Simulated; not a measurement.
**Run report: C2H6AlN, single-point calculation**

- system: C2H6AlN (Al(CNMe)H3)
- method: RKS PBE0-D4/def2-TZVP

The geometry comes from this level: r2SCAN-D4/def2-SVP. Figures and captions count atoms from 1; the log counts them from 0 in places.

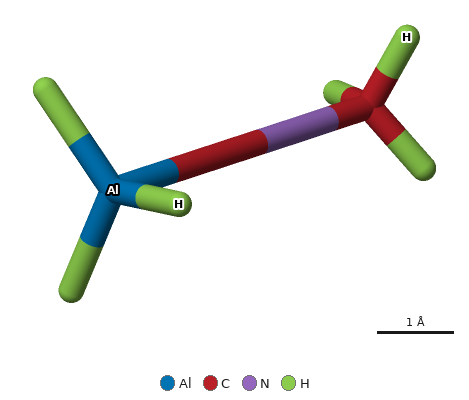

Fig. 1: The input geometry (stick view, seen at a tilt). Sticks mark near contacts.

Input file
```yaml
crystal:
  periodic: [false, false, false]
  atoms:
    - {symbol: Al, position_ang: [0.000835, 0.005169, -2.430799]}
    - {symbol: C, position_ang: [-0.001004, 0.001367, -0.346600]}
    - {symbol: N, position_ang: [-0.002928, -0.000864, 0.819903]}
    - {symbol: C, position_ang: [-0.000606, -0.004835, 2.230058]}
    - {symbol: H, position_ang: [-1.035703, -0.015799, 2.601195]}
    - {symbol: H, position_ang: [0.509285, 0.896101, 2.601015]}
    - {symbol: H, position_ang: [0.526493, -0.897956, 2.595840]}
    - {symbol: H, position_ang: [1.585812, 0.006958, -2.687793]}
    - {symbol: H, position_ang: [-0.792219, 1.377187, -2.689346]}
    - {symbol: H, position_ang: [-0.789976, -1.367347, -2.693473]}
basis:
  gaussian: {orbitals: def2-TZVP, initial_orbitals: start.molden}
hamiltonian: {xc: pbe0, dispersion: d4}
scf: {omitted_lower_state_checks: [starts]}
output: {forces: true, orbitals: {seedname: orbitals}}
```

Launched with:
```bash
dft run in.yaml --threads 4 --pin off --events-out ev --progress --plain --max-ram 3916MiB
```

Output
```
Functional definition: PBE0
  name "PBE0"
  cite "Adamo & Barone, J. Chem. Phys. 110, 6158 (1999) doi:10.1063/1.478522"
  cite "Perdew, Burke & Ernzerhof, Phys. Rev. Lett. 77, 3865 (1996) doi:10.1103/PhysRevLett.77.3865"
  parent pbe
  parameter a = 0.25
  parameter kappa = 0.804
  parameter beta = 0.06672455060314922
  exchange = (1 - a)*pbe_x(kappa = kappa, mu = beta*pi^2/3) + a*exact_x
  correlation = pbe_c(beta = beta)
these checks for a lower state are left out or cut short: starts
1058 factors; their error is unknown
mean field evaluation 1: about -10248.8277 eV, gradient 1.1e2 eV
mean field evaluation 2: about -10251.1047 eV, gradient 2.1e0 eV
mean field evaluation 4: about -10251.1299 eV, gradient 3.2e-1 eV
mean field evaluation 8: about -10251.1300 eV, gradient 5.6e-6 eV
mean field -10251.12999091 eV, -376.7220787004 hartree, gradient 5.6e-6 eV, S^2 0.000000; 0 other end points of the search recorded, 0 dependent functions left out
the calculation of the forces begins
reference -10251.13002932 eV, -376.7220801120 hartree; 19, 19 occupied and 147, 147 virtual orbitals, 1058 factors
Total energy: -10251.25767452 eV, -376.7267709867 hartree
Atom 0 at     0.000835     0.005169    -2.430799 Å, force     0.000814     0.000507    -0.146716 eV/Å
Atom 1 at    -0.001004     0.001367    -0.346600 Å, force    -0.008268    -0.001933     1.682995 eV/Å
Atom 2 at    -0.002928    -0.000864     0.819903 Å, force     0.009903     0.001074    -1.520572 eV/Å
Atom 3 at    -0.000606    -0.004835     2.230058 Å, force    -0.002339    -0.000184     0.294233 eV/Å
Atom 4 at    -1.035703    -0.015799     2.601195 Å, force     0.281290     0.003007    -0.133593 eV/Å
Atom 5 at     0.509285     0.896101     2.601015 Å, force    -0.138519    -0.244828    -0.133226 eV/Å
Atom 6 at     0.526493    -0.897956     2.595840 Å, force    -0.143315     0.243030    -0.131718 eV/Å
Atom 7 at     1.585812     0.006958    -2.687793 Å, force    -0.049917    -0.000285     0.028727 eV/Å
Atom 8 at    -0.792219     1.377187    -2.689346 Å, force     0.025208    -0.043555     0.030117 eV/Å
Atom 9 at    -0.789976    -1.367347    -2.693473 Å, force     0.025144     0.043167     0.029754 eV/Å
Dipole moment:    -0.000406    -0.003498     1.621791 e Å
Checks for a lower state left out: starts
```

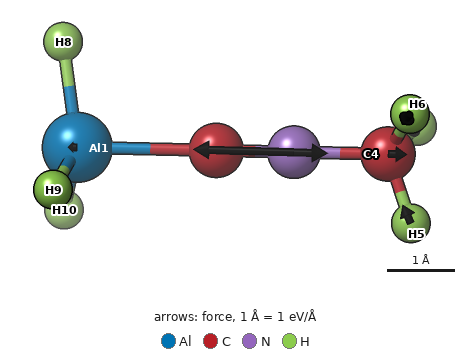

Fig. 2: Forces on the atoms as black arrows (ball-and-stick view, seen at a tilt; atoms are numbered from 1 in the order of the input); the smallest are left out. The largest act on C2 (1.68 eV/Å); N3 (1.52 eV/Å). The geometry is not a stationary point of this energy.

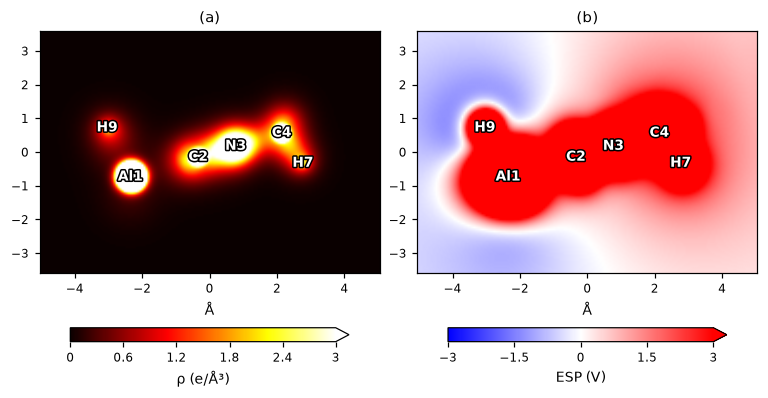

Fig. 3: (a) total electron density; (b) molecular electrostatic potential on the plane of atoms C2, Al1 and H9. C–N (1.17 Å): ρ is about 3.4 e/Å³ halfway. C–Al (2.08 Å): ρ is about 0.47 e/Å³ halfway. C–H (1.10 Å): ρ is about 2 e/Å³ halfway.

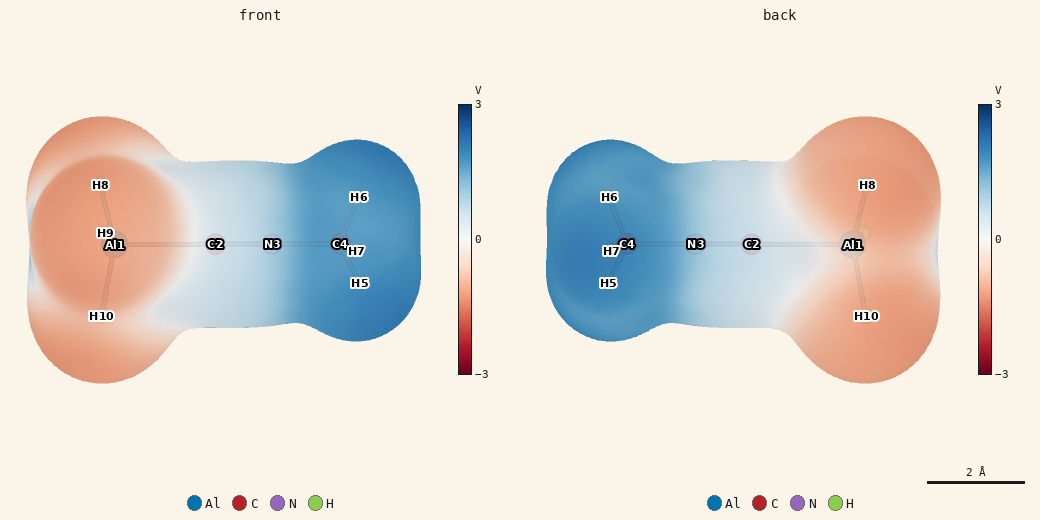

Fig. 4: The molecular electrostatic potential painted on the density surface at 0.002 e/bohr³, seen face on and from behind; red is negative and blue positive.

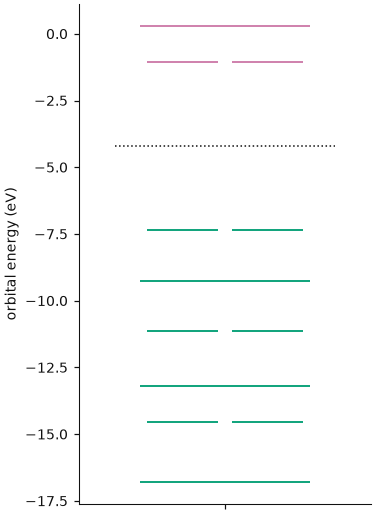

Fig. 5: Orbital energies near the frontier; the dotted line parts filled from empty levels, and levels within 0.02 eV of each other stand side by side. Highest filled −7.34 eV, lowest empty −1.06 eV, 6.28 eV apart.

Results in brief

| quantity | value |
| --- | --- |
| outcome | converged |
| total energy | −10251.2577 eV |
| mean-field energy | −10251.1300 eV |
| dispersion energy | −0.1276 eV |
| SCF solution under orbital rotations | stable |
| HOMO | −7.34 eV |
| LUMO | −1.06 eV |
| largest force (length of the vector) | 1.683 eV/Å |
| dipole moment | 7.79 D |
| hardware | 4 threads of Arm Neoverse V1, 95 GiB of memory available, shared host |
| wall time | 2.3 s (CPU time 8.2 s) |
| peak memory | 0.33 GiB |
